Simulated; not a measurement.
**ZrB₁₂: single-point calculation**

ZrB₁₂, multiplicity 5, computed with UKS PBE0-D4/def2-TZVP.

The geometry comes from this level: PBE-D4/def2-SVP.

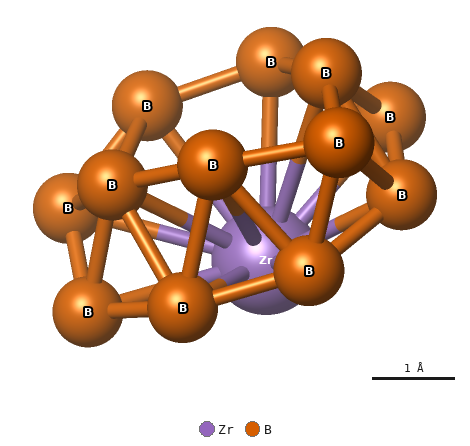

The input geometry (ball-and-stick view, seen at a tilt). Sticks mark near contacts. Bond lengths as drawn: B–B 1.60 to 1.88 Å and B–Zr 2.34 to 2.94 Å.

Results in brief

| quantity | value |
| --- | --- |
| outcome | converged |
| total energy | −9379.7262 eV |
| mean-field energy | −9379.0848 eV |
| dispersion energy | −0.6415 eV |
| ⟨S²⟩ | 6.049 |
| SCF solution under orbital rotations | stable |
| HOMO (either spin) | −5.04 eV |
| LUMO (either spin) | −3.53 eV |
| hardware | 4 threads of Arm Neoverse V1, 23 GiB of memory available, shared host |
| wall time | 61 s (CPU time 3.9 min) |
| peak memory | 2.3 GiB |

Input file
```yaml
crystal:
  periodic: [false, false, false]
  atoms:
    - {symbol: Zr, position_ang: [0.837453, -0.712744, -1.129399]}
    - {symbol: B, position_ang: [-2.178649, 0.541757, 0.087951]}
    - {symbol: B, position_ang: [-0.972623, 0.836459, -1.180537]}
    - {symbol: B, position_ang: [2.011662, 1.345554, -0.454571]}
    - {symbol: B, position_ang: [2.387430, 0.221416, 0.630559]}
    - {symbol: B, position_ang: [1.253917, -0.727571, 1.241769]}
    - {symbol: B, position_ang: [-1.452209, -0.786601, 0.705485]}
    - {symbol: B, position_ang: [-0.023232, -1.684156, 0.946149]}
    - {symbol: B, position_ang: [0.459608, 1.582527, -0.836785]}
    - {symbol: B, position_ang: [0.910832, 1.026791, 0.824662]}
    - {symbol: B, position_ang: [-0.698396, 1.089284, 0.562976]}
    - {symbol: B, position_ang: [-0.942198, -2.037075, -0.346940]}
    - {symbol: B, position_ang: [-1.593566, -0.695630, -1.051320]}
basis:
  gaussian: {orbitals: def2-TZVP, initial_orbitals: start.molden}
magnetization: {spin_polarized: true, initial_magnetization: 4}
hamiltonian: {xc: pbe0, dispersion: d4}
scf: {omitted_lower_state_checks: [starts]}
output: {orbitals: {seedname: orbitals}}
```

Run as:
```bash
dft run in.yaml --threads 4 --pin off --events-out ev --progress --plain --max-ram 6963MiB
```

Output
```
Functional definition: PBE0
  name "PBE0"
  cite "Adamo & Barone, J. Chem. Phys. 110, 6158 (1999) doi:10.1063/1.478522"
  cite "Perdew, Burke & Ernzerhof, Phys. Rev. Lett. 77, 3865 (1996) doi:10.1103/PhysRevLett.77.3865"
  parent pbe
  parameter a = 0.25
  parameter kappa = 0.804
  parameter beta = 0.06672455060314922
  exchange = (1 - a)*pbe_x(kappa = kappa, mu = beta*pi^2/3) + a*exact_x
  correlation = pbe_c(beta = beta)
these checks for a lower state are left out or cut short: starts
2427 factors; their error is unknown
mean field evaluation 1: about -9374.9703 eV, gradient 7.7e1 eV
mean field evaluation 2: about -9378.9889 eV, gradient 3.1e0 eV
mean field evaluation 4: about -9379.0837 eV, gradient 2.7e-1 eV
mean field evaluation 8: about -9379.0847 eV, gradient 8.9e-5 eV
mean field -9379.08472274 eV, -344.6750061887 hartree, gradient 2.0e-5 eV, S^2 6.048781; 0 other end points of the search recorded, 0 dependent functions left out
reference -9379.08476060 eV, -344.6750075801 hartree; 38, 34 occupied and 374, 378 virtual orbitals, 2427 factors
Total energy: -9379.72621970 eV, -344.6985807674 hartree
Checks for a lower state left out: starts
```

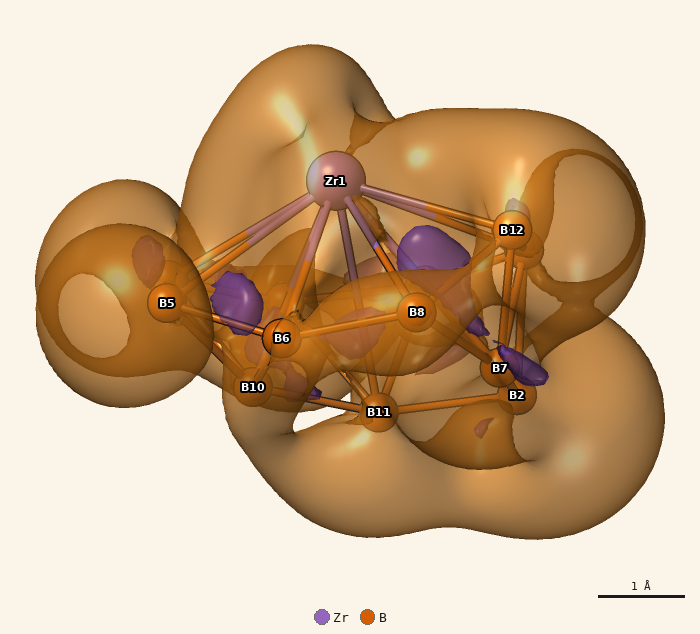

Isosurfaces of the spin density (α minus β) at +0.015 (orange) and −0.015 e/Å³ (purple), seen from the side. The unpaired spin (4 electrons) lies mostly on Zr1 (about 0.7), B2 (about 0.7), B12 (about 0.4), B4 (about 0.4) and B5 (about 0.3), in electrons by Hirshfeld's partition.

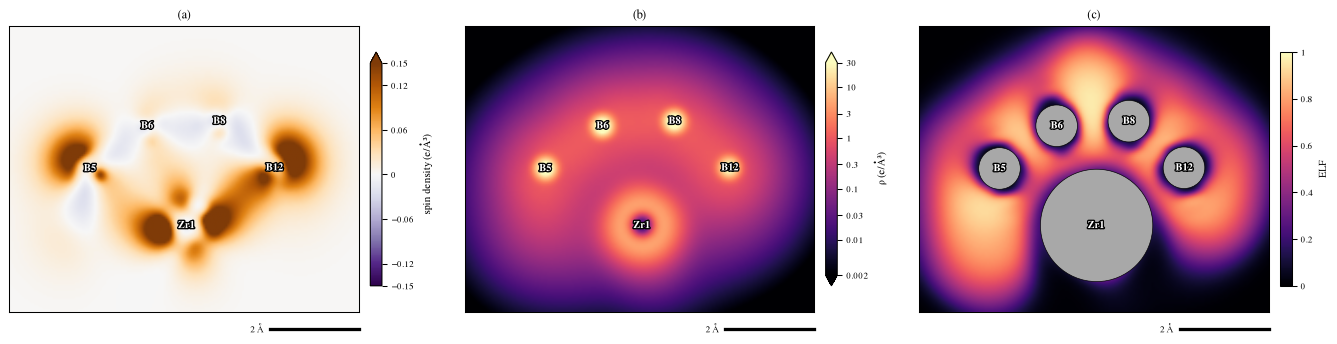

(a) spin density; (b) total electron density; (c) electron localisation function on the plane of atoms Zr1, B6 and B8. Grey discs, where drawn, cover atomic cores. The section cuts through Zr and B sites. B–B (1.60 Å): ρ is about 1 e/Å³ halfway; the ELF peaks at about 0.85 between the atoms, as expected for localised, shared-pair bonding. Zr–B (2.35 Å): ρ at the midpoint is about 0.45 e/Å³; the ELF peaks at about 0.60 in the valence shell of B, 0.8 Å from its nucleus, and is about 0.25 at the midpoint. The unpaired spin (4 electrons) lies mostly on Zr1 (about 0.7), B2 (about 0.7), B12 (about 0.4), B4 (about 0.4) and B5 (about 0.3), in electrons by Hirshfeld's partition.

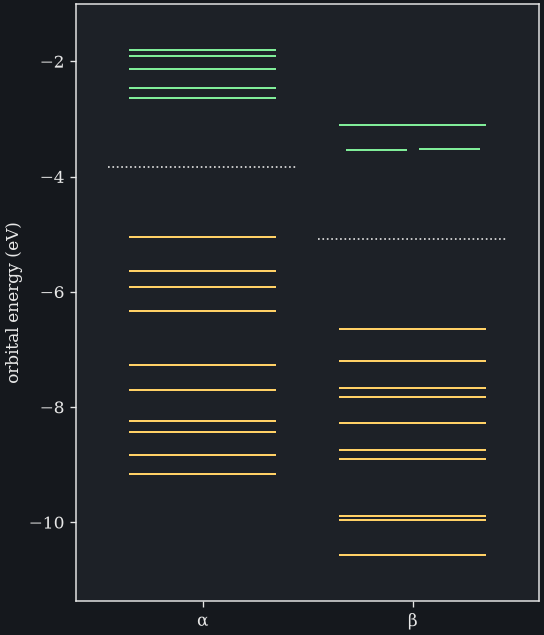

Orbital energies near the frontier for α and β spins; the dotted line parts filled from empty levels, and levels within 0.02 eV of each other stand side by side. α: highest filled −5.04 eV, lowest empty −2.64 eV, 2.40 eV apart; β: highest filled −6.64 eV, lowest empty −3.53 eV, 3.11 eV apart.
